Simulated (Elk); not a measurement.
# Dielectric function and optical constants of NaScSe2

Wanted: where NaScSe2 starts to absorb, how strongly, and its refractive index.

Program: Elk 11.2.3 (patched build). Level of theory: DFT, PBE, all-electron APW+lo, Dirac cores, scalar-relativistic bands, independent-particle optical response without local fields. Results are calculated unless marked as measured.

### 1. Starting point

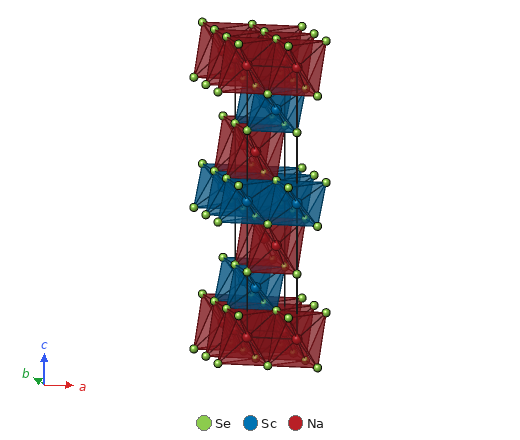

The cell as given, slightly off an axis (selenium green, scandium blue, sodium red). 1×2×1 cells are drawn. This picture shows the conventional cell, with its axes. Some periodic images of atoms are drawn too.

### 2. Ground state

First the ground state: is it a metal or has it a gap?

This step: DFT, PBE, all-electron APW+lo, Dirac cores, scalar-relativistic bands, ground state (Elk 11.2.3 (patched build)).

elk.in reads:

```
tasks
  0
  120

xctype
  20

nempty
  14

lorbcnd
  .true.

rgkmax
  7.0

swidth
  0.0018375

maxscl
  100

epsengy
  1e-05

sppath
  './'

avec
  3.703012762103 2.137935415013 13.044155828671
  -3.703012762103 2.137935415013 13.044155828671
  0.000000000000 -4.275870830025 13.044155828671

atoms
  3
  'Se.in'
  2
  0.760420000000 0.760420000000 0.760420000000   0.000 0.000 0.000
  0.239580000000 0.239580000000 0.239580000000   0.000 0.000 0.000
  'Sc.in'
  1
  0.500000000000 0.500000000000 0.500000000000   0.000 0.000 0.000
  'Na.in'
  1
  0.000000000000 0.000000000000 0.000000000000   0.000 0.000 0.000

ngridk
  9 9 9
```

Started as:

```console
$ OMP_NUM_THREADS=4 elk
```

Numbers of over 12 decimals in the logs are rounded to 6 here.

What it wrote:

```text
┌─────────────────────────┐
│ Elk code version 11.2.3 │
└─────────────────────────┘

All units are atomic (Hartree, Bohr, etc.)

┌─────────────────────────────────────────────────┐
│ Ground-state run starting from atomic densities │
└─────────────────────────────────────────────────┘

Lattice vectors :
   3.703012762       2.137935415       13.04415583
  -3.703012762       2.137935415       13.04415583
   0.000000000      -4.275870830       13.04415583

Reciprocal lattice vectors :
  0.8483882869      0.4898172058      0.1605619505
 -0.8483882869      0.4898172058      0.1605619505
  0.1333073706E-16 -0.9796344116      0.1605619505

Unit cell volume      :    619.6080036
Brillouin zone volume :   0.4003341016

Muffin-tin inner radius fraction :   0.1000000000E-01

Nuclei treated as point charges

Species : 1 (Se)
 parameters loaded from : Se.in
 name : selenium
 nuclear charge    :   -34.00000000
 electronic charge :    34.00000000
 atomic mass :    143935.2749
 muffin-tin radius :    2.400000000
 number of radial points in muffin-tin :    993
 inner part over the whole radius :   0.9976188588E-02
 number on inner part of muffin-tin    :    703
 approximate nuclear radius :   0.7785908700E-04
 number of mesh points to nuclear radius :    342
 atomic positions (lattice), magnetic fields (Cartesian) :
  1 :   0.26042000  0.26042000  0.26042000    0.00000000  0.00000000  0.00000000
  2 :  -0.26042000 -0.26042000 -0.26042000    0.00000000  0.00000000  0.00000000

Species : 2 (Sc)
 parameters loaded from : Sc.in
 name : scandium
 nuclear charge    :   -21.00000000
 electronic charge :    21.00000000
 atomic mass :    81949.61073
 muffin-tin radius :    2.400000000
 number of radial points in muffin-tin :    993
 inner part over the whole radius :   0.9898716403E-02
 number on inner part of muffin-tin    :    698
 approximate nuclear radius :   0.6711386133E-04
 number of mesh points to nuclear radius :    323
 atomic positions (lattice), magnetic fields (Cartesian) :
  1 :   0.00000000  0.00000000  0.00000000    0.00000000  0.00000000  0.00000000

Species : 3 (Na)
 parameters loaded from : Na.in
 name : sodium
 nuclear charge    :   -11.00000000
 electronic charge :    11.00000000
 atomic mass :    41907.78703
 muffin-tin radius :    2.200000000
 number of radial points in muffin-tin :    793
 inner part over the whole radius :   0.9883648912E-02
 number on inner part of muffin-tin    :    551
 approximate nuclear radius :   0.5574345702E-04
 number of mesh points to nuclear radius :    238
 atomic positions (lattice), magnetic fields (Cartesian) :
  1 :   0.50000000  0.50000000  0.50000000    0.00000000  0.00000000  0.00000000

Total number of atoms per unit cell :    4
Total muffin-tin volume :    218.3197455
 ratio of muffin-tin to unit cell volume :   0.3523513967

Spin treatment :
 spin-unpolarised

Number of Bravais lattice symmetries :   12
Number of crystal symmetries         :   12
Crystal has inversion symmetry
Real symmetric eigensolver will be used

k-point grid :      9     9     9
k-point offset :    0.000000000       0.000000000       0.000000000
k-point set is reduced with full crystal symmetry group
Total number of k-points :       85

Muffin-tin radius times maximum |G+k| :    7.000000000
 using average radius
Maximum |G+k| for APW functions       :    2.978723404
Maximum (1/2)|G+k|²                   :    4.436396560
Maximum |G| for potential and density :    12.00000000
Constant for pseudocharge density :    7
 order of it for each species :   14  14  14
 order of it for pair densities of each species (exact exchange by exxq0 0: 14) :   10  10   8
Radial integration step length :    1

G-vector grid sizes :     54    54    54
Number of G-vectors :    18067

Maximum angular momentum used for
 APW functions            :    8
 outer part of muffin-tin :    6
 inner part of muffin-tin :    2

Total nuclear charge    :   -100.0000000
Total core charge       :    48.00000000
Total valence charge    :    52.00000000
Total excess charge     :    0.000000000
Total electronic charge :    100.0000000

Effective Wigner radius, rₛ :    1.139399794

Number of empty states         :     56
Total number of valence states :     83
Total number of core states    :     48

Conduction state local-orbitals added automatically
Third-order local-orbitals added for an l without core states : F
Total number of local-orbitals :    247

Exchange-correlation functional :     20     0     0
 Perdew-Burke-Ernzerhof, Phys. Rev. Lett. 77, 3865 (1996)
 gradient requirement :    1
 generalised gradient approximation (GGA)

Smearing type :    3
 Fermi-Dirac
Smearing width :   0.1837500000E-02
Effective electronic temperature (K) :    580.2366081

Mixing type :    3
 Broyden mixing, J. Phys. A: Math. Gen. 17, L317 (1984)

Kohn-Sham potential initialised from atomic data

┌──────────────────────────────┐
│ Self-consistent loop started │
└──────────────────────────────┘

┌─────────────────┐
│ Loop number : 1 │
└─────────────────┘

Energies :
 Fermi                       :     0.62125133369817E-01
 sum of occupied eigenvalues :     -3356.0163751781
 electron kinetic            :      5910.3204396676
 core electron kinetic       :      5388.3077047984
 Coulomb                     :     -11468.714271371
 Coulomb potential           :     -8956.9073920344
 nuclear-nuclear             :     -693.50086208944
 electron-nuclear            :     -12607.498954008
 Hartree                     :      1832.2855447255
 Madelung                    :     -6990.2605753543
 xc potential                :     -309.42942281130
 exchange                    :     -225.05145972947
 correlation                 :     -4.621693
 electron entropic           :    -0.57960195080234E-11
 total energy                :     -5788.0669848532

Density of states at Fermi energy :   0.8069718988E-07
 (states/Hartree/unit cell)

Estimated indirect band gap :   0.7415222593E-01
 from k-point 1 to k-point 52
Estimated direct band gap   :   0.1059067096
 at k-point 1

Charges :
 core                        :    48.00000000
 valence                     :    52.00000000
 interstitial                :    5.669109371
 muffin-tins (core leakage)
  species : 1 (Se)
   atom 1                    :    32.74116596     (  0.5854397946E-04)
   atom 2                    :    32.74116596     (  0.5854397946E-04)
  species : 2 (Sc)
   atom 1                    :    18.82593314     ( -0.2162918680E-06)
  species : 3 (Na)
   atom 1                    :    10.02262556     ( -0.9715865312E-07)
 total in muffin-tins        :    94.33089063
 total calculated charge     :    99.99900561
 total charge                :    100.0000000
 error                       :   0.9943939692E-03

┌─────────────────┐
│ Loop number : 2 │
└─────────────────┘

Energies :
 Fermi                       :     0.63170071755190E-01
 sum of occupied eigenvalues :     -3355.9136103541
 electron kinetic            :      5909.2061148762
 core electron kinetic       :      5387.6991808456
 Coulomb                     :     -11468.694463188
 Coulomb potential           :     -8956.9279667889
 nuclear-nuclear             :     -693.50086208944
 electron-nuclear            :     -12607.438657268
 Hartree                     :      1832.2450561695
 Madelung                    :     -6990.2304797935
 xc potential                :     -308.19175844128
 exchange                    :     -225.05061035957
 correlation                 :     -4.621732
 electron entropic           :    -0.63924018140921E-11
 total energy                :     -5789.1606910951

Density of states at Fermi energy :   0.8917818809E-07
 (states/Hartree/unit cell)

Estimated indirect band gap :   0.7351491951E-01
 from k-point 1 to k-point 52
Estimated direct band gap   :   0.1050533980
 at k-point 1

Charges :
 core                        :    48.00000000
 valence                     :    52.00000000
 interstitial                :    5.670833831
 muffin-tins (core leakage)
  species : 1 (Se)
   atom 1                    :    32.73775446     (  0.5856432931E-04)
   atom 2                    :    32.73775446     (  0.5856432931E-04)
  species : 2 (Sc)
   atom 1                    :    18.83080562     ( -0.2162961490E-06)
  species : 3 (Na)
   atom 1                    :    10.02285163     ( -0.9715865534E-07)
 total in muffin-tins        :    94.32916617
 total calculated charge     :    99.99900528
 total charge                :    100.0000000
 error                       :   0.9947227677E-03

RMS change in Kohn-Sham potential (target) :   0.5141624477     (  0.1000000000E-05)
Absolute change in total energy (target)   :    1.093706242     (  0.1000000000E-04)

[... 13 loops left out ...]

┌──────────────────┐
│ Loop number : 16 │
└──────────────────┘

Energies :
 Fermi                       :     0.161670
 sum of occupied eigenvalues :     -3345.7544112924
 electron kinetic            :      5910.1511773328
 core electron kinetic       :      5387.6561479730
 Coulomb                     :     -11467.855691058
 Coulomb potential           :     -8957.4450157178
 nuclear-nuclear             :     -693.50086208944
 electron-nuclear            :     -12605.203989922
 Hartree                     :      1830.8491609539
 Madelung                    :     -6989.1331831989
 xc potential                :     -298.46057290744
 exchange                    :     -225.03763766047
 correlation                 :     -4.622856
 electron entropic           :    -0.42715743122204E-08
 total energy                :     -5787.3650073637

Density of states at Fermi energy :   0.8642146796E-04
 (states/Hartree/unit cell)

Estimated indirect band gap :   0.4730799149E-01
 from k-point 1 to k-point 52
Estimated direct band gap   :   0.7125931525E-01
 at k-point 1

Charges :
 core                        :    48.00000000
 valence                     :    52.00000000
 interstitial                :    5.711735839
 muffin-tins (core leakage)
  species : 1 (Se)
   atom 1                    :    32.60267205     (  0.5875474803E-04)
   atom 2                    :    32.60267205     (  0.5875474803E-04)
  species : 2 (Sc)
   atom 1                    :    19.04177954     ( -0.2163648443E-06)
  species : 3 (Na)
   atom 1                    :    10.04114051     ( -0.9715865623E-07)
 total in muffin-tins        :    94.28826416
 total calculated charge     :    99.99901777
 total charge                :    100.0000000
 error                       :   0.9822313963E-03

RMS change in Kohn-Sham potential (target) :   0.3578084405E-07 (  0.1000000000E-05)
Absolute change in total energy (target)   :   0.9230202522E-05 (  0.1000000000E-04)

Convergence targets achieved

┌──────────────────┐
│ Loop number : 17 │
└──────────────────┘

Energies :
 Fermi                       :     0.161670
 sum of occupied eigenvalues :     -3345.7544103134
 electron kinetic            :      5910.1511781619
 core electron kinetic       :      5387.6561483457
 Coulomb                     :     -11467.855690899
 Coulomb potential           :     -8957.4450154385
 nuclear-nuclear             :     -693.50086208944
 electron-nuclear            :     -12605.203989793
 Hartree                     :      1830.8491609838
 Madelung                    :     -6989.1331831796
 xc potential                :     -298.46057303671
 exchange                    :     -225.03763765739
 correlation                 :     -4.622856
 electron entropic           :    -0.42715819664738E-08
 total energy                :     -5787.3650063738

Density of states at Fermi energy :   0.8642163468E-04
 (states/Hartree/unit cell)

Estimated indirect band gap :   0.4730798419E-01
 from k-point 1 to k-point 52
Estimated direct band gap   :   0.7125930800E-01
 at k-point 1

Charges :
 core                        :    48.00000000
 valence                     :    52.00000000
 interstitial                :    5.711735802
 muffin-tins (core leakage)
  species : 1 (Se)
   atom 1                    :    32.60267205     (  0.5875474844E-04)
   atom 2                    :    32.60267205     (  0.5875474844E-04)
  species : 2 (Sc)
   atom 1                    :    19.04177959     ( -0.2163651622E-06)
  species : 3 (Na)
   atom 1                    :    10.04114051     ( -0.9715865668E-07)
 total in muffin-tins        :    94.28826420
 total calculated charge     :    99.99901777
 total charge                :    100.0000000
 error                       :   0.9822314433E-03

┌──────────────────────────────┐
│ Self-consistent loop stopped │
└──────────────────────────────┘

Wrote STATE.OUT
```

It took 62 s on 4 threads of Arm Neoverse V1, shared host; peak memory 0.26 GiB.

Numbers from this step:

| Quantity | Value |
| --- | --- |
| total energy | -5787 Ha |
| Fermi energy | 4.399 eV |
| DOS at the Fermi level | 3.18e-6 states/eV/cell |
| gap on the k-mesh | 1.287 eV |
| direct gap on the mesh | 1.939 eV |

There is a gap, 1.29 eV on this mesh (points off the mesh can give less), so no carriers' term is needed.

### 3. Independent particles

With the density converged, the vertical transitions are summed over the zone.

This step: DFT, PBE, all-electron APW+lo, Dirac cores, scalar-relativistic bands, independent-particle optical response without local fields (Elk 11.2.3 (patched build)).

elk.in: that of step 2 with these lines changed.

```diff
@@ -1,4 +1,7 @@
 tasks
-  0
-  120
+  121
+
+optcomp
+  1 1
+  3 3
 
@@ -17,9 +20,7 @@
 swidth
-  0.0018375
+  0.0055124
 
-maxscl
-  100
-
-epsengy
-  1e-05
+wplot
+  400 100 0
+  0.0 0.80849
```

Started as:

```console
$ OMP_NUM_THREADS=4 elk
```

What it wrote:

```text
┌─────────────────────────────────┐
│ Elk code version 11.2.3 started │
└─────────────────────────────────┘

Info(readinput): the functional depends on the density's gradient
 muffin-tin radial points multiplied by    2.00000
 (not where nrmtscf is given)

┌────────────────────┐
│ Current task : 121 │
└────────────────────┘

Info(findsymcrys): atomic basis shift (lattice) :
  0.5000000000      0.5000000000      0.5000000000
See GEOMETRY.OUT for new atomic positions

Info(dielectric):
 dielectric tensor written to EPSILON_ij.OUT
 optical conductivity written to SIGMA_ij.OUT
 for components
  i = 1, j = 1
  i = 3, j = 3

┌──────────────────┐
│ Elk code stopped │
└──────────────────┘
```

The job ended after 8.5 s (4 threads; peak memory 0.06 GiB; 34 s of CPU time).

Numbers from this step:

| Item | Value |
| --- | --- |
| electronic dielectric constant ε∞, mean over x, y and z (by symmetry where fewer were run) | 8.037 |
| main peak of Im epsilon, first axis | 2.541 eV |
| centre of weight of the strongest loss peak in the window | 16.91 eV |

The Im ε has structure finer than the step of the table below, so its rows give means over 2 eV, whole bins alone (the curve runs from 0 to 21.9 eV). Peaks (eV: height): E ∥ x 2.5: 11.1, 4.2: 9.54, 7.3: 4.98; E ∥ z 4.3: 9.61, 7.3: 7.82.

Values under the direct gap are tails of Lorentzian lines. Table of Im ε by photon energy; means over each step:

```tsv
photon energy (eV)	E ∥ x	E ∥ z
2	4.62	1.65
4	7.60	6.57
6	4.96	6.29
8	4.43	4.48
10	2.88	2.78
12	1.47	1.67
14	0.735	0.767
16	0.419	0.495
18	0.290	0.307
20	0.211	0.176
```

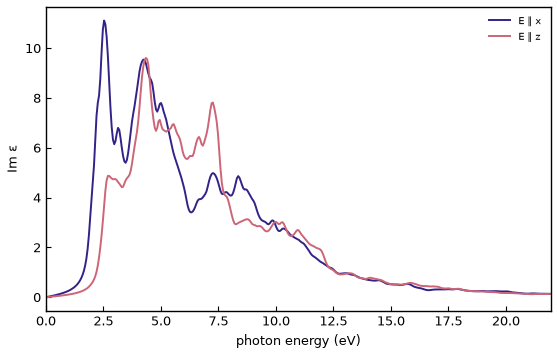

Im ε, plotted against photon energy.

The Re ε by photon energy:

```tsv
photon energy (eV)	E ∥ x	E ∥ z
0	8.63	6.84
1	9.38	7.17
2	13.5	8.78
3	5.76	7.84
4	6.20	8.35
5	1.21	2.99
6	-0.331	1.51
7	1.56	1.45
8	0.416	-1.70
9	-0.970	-0.543
10	-1.02	-0.350
11	-1.13	-0.862
12	-1.06	-1.33
13	-0.622	-0.621
14	-0.420	-0.352
15	-0.217	-0.235
16	-0.132	-0.0681
17	0.139	0.0401
18	0.206	0.138
19	0.329	0.267
20	0.385	0.376
21	0.473	0.463
```

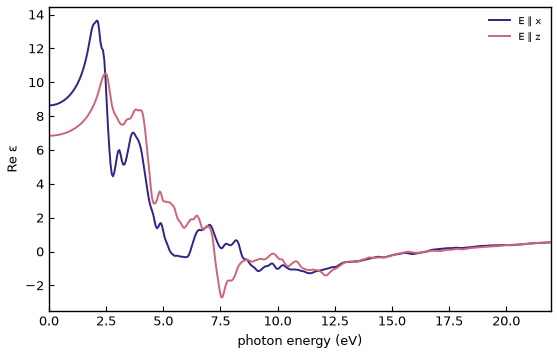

Re ε against photon energy.

Table of refractive index n and extinction k by photon energy:

```tsv
photon energy (eV)	n, E ∥ x	k, E ∥ x	n, E ∥ z	k, E ∥ z
0	2.94	0	2.62	0
2	3.72	0.555	2.96	0.0959
4	2.90	1.49	3.10	1.12
6	1.43	1.54	1.92	1.48
8	1.51	1.36	1.07	1.69
10	1.00	1.42	1.16	1.30
12	0.588	1.19	0.681	1.34
14	0.444	0.786	0.493	0.771
16	0.398	0.539	0.492	0.557
18	0.541	0.295	0.498	0.333
20	0.647	0.184	0.627	0.135
```

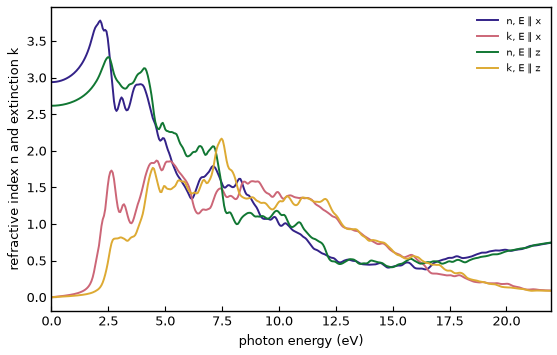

Refractive index n and extinction k, plotted against photon energy.

The reflectivity at normal incidence has structure finer than the step of the table below, so its rows give means over 1 eV, whole bins alone (the curve runs from 0 to 21.9 eV). Peaks (eV: height): E ∥ x 2.5: 38.2, 4.3: 36.1, 9.1: 35.2, 12.6: 41.6, 16.0: 29.1; E ∥ z 4.4: 35.6, 7.6: 46.4, 12.2: 46.8.

Reflectivity at normal incidence against photon energy; means over each step:

```tsv
photon energy (eV)	E ∥ x (%)	E ∥ z (%)
1	26.0	20.9
2	33.7	25.1
3	30.4	27.5
4	32.8	31.6
5	35.2	30.3
6	28.8	29.0
7	24.3	34.3
8	27.2	38.3
9	33.3	28.3
10	32.0	27.4
11	36.2	32.0
12	40.3	41.0
13	37.2	38.2
14	33.9	32.4
15	30.1	29.5
16	26.7	21.8
17	16.6	19.1
18	11.5	15.1
19	7.47	9.74
20	5.81	6.16
21	3.87	3.73
```

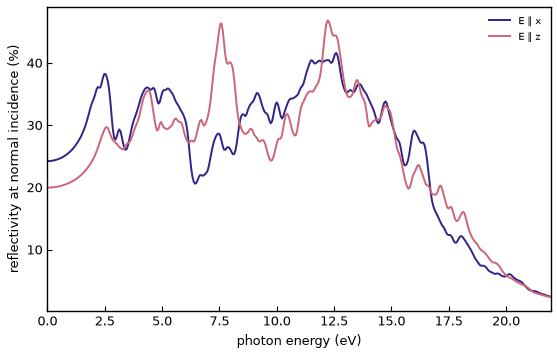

Reflectivity at normal incidence, plotted against photon energy.

The loss function −Im 1/ε at q → 0 has structure finer than the step of the table below, so its rows give means over 2 eV, whole bins alone (the curve runs from 0 to 21.9 eV). Peaks (eV: height): E ∥ x 16.6: 3.44; E ∥ z 18.2: 2.85.

Values under the direct gap are tails of Lorentzian lines. Loss function −Im 1/ε at q → 0 against energy loss; means over each step:

```tsv
energy loss (eV)	E ∥ x	E ∥ z
2	0.0331	0.0171
4	0.0928	0.0758
6	0.207	0.145
8	0.221	0.232
10	0.314	0.348
12	0.478	0.436
14	1.05	1.03
16	2.35	1.99
18	2.08	2.46
20	1.09	1.11
```

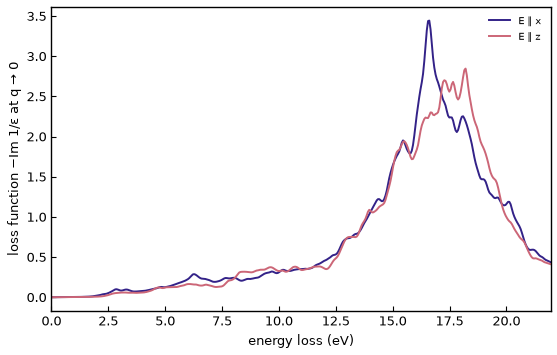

Loss function −Im 1/ε at q → 0, plotted against energy loss.

Optical constants at common wavelengths, from n + ik = √ε:

```tsv
wavelength (nm)	n x	k x	R (%) x	1/α x	n z	k z	R (%) z	1/α z
633	3.70	0.489	33.7	103 nm	2.94	0.088	24.3	573 nm
532	3.65	1.146	36.3	37 nm	3.20	0.273	27.8	155 nm
450	2.67	1.601	33.4	22 nm	3.05	0.799	28.4	45 nm
365	2.59	1.065	26.1	27 nm	2.90	0.782	26.6	37 nm
308	2.89	1.518	33.7	16 nm	3.11	1.154	31.8	21 nm
248	2.13	1.827	35.1	11 nm	2.30	1.514	30.2	13 nm
193	1.53	1.146	20.7	13 nm	2.03	1.424	27.5	11 nm
```

Below the direct gap, k and the depth come from the tails of the Lorentzian lines, not from transitions.

Rows near the edge hang on the gap, which this functional as a rule makes too small, and phonon-assisted absorption is left out.

### 4. Summary of results

```yaml
electronic_dielectric_constant_eps_infinity_mean_over_x_y_and_z_by_symmetry_where_fewer_were_run_independent_particles: 8.04
main_peak_of_im_epsilon_first_axis: 2.54 eV
centre_of_weight_of_the_strongest_loss_peak_in_the_window_first_axis: 16.9 eV
```

In words: At this level (PBE, independent particles) NaScSe2 has a mean ε∞ = 8.04 and n = 3.01 at 1550 nm (E ∥ x), and Im ε peaks at 2.5 eV (E ∥ x). On the mesh the gap is 1.29 eV and the least direct gap 1.94 eV, so on this mesh the band edges lie at different points. Distinct maxima of Im ε, read by a parabola through the highest points, lie at 2.54 eV (11), 3.15 eV (6.8), 4.25 eV (9.5) and 7.27 eV (5.0) for E ∥ x. The static values by axis are 8.63 (x), 6.84 (z). Excitons and phonon-assisted transitions are missing, and so are local fields; PBE gaps are as a rule too small, which pulls the onset down and ε∞ up. The sum runs over mesh points, so small or evenly spaced maxima can still be ripples of the mesh. Besides steps told in other documents, this task had 3 steps that ran out of time; those not told in a step above aren't shown.

[Machine, clock and banner lines and Python warnings are left out of the logs.]

[Logs are printed without paths, hosts, clocks, repeated set-up lines and the standing remarks that a program may print on its own settings, such as how far it seeks lower states.]

[Hosts, paths, dates, database ids (printed as entryN), source tags and the programs' standing remarks are cut or masked in the printed files.]
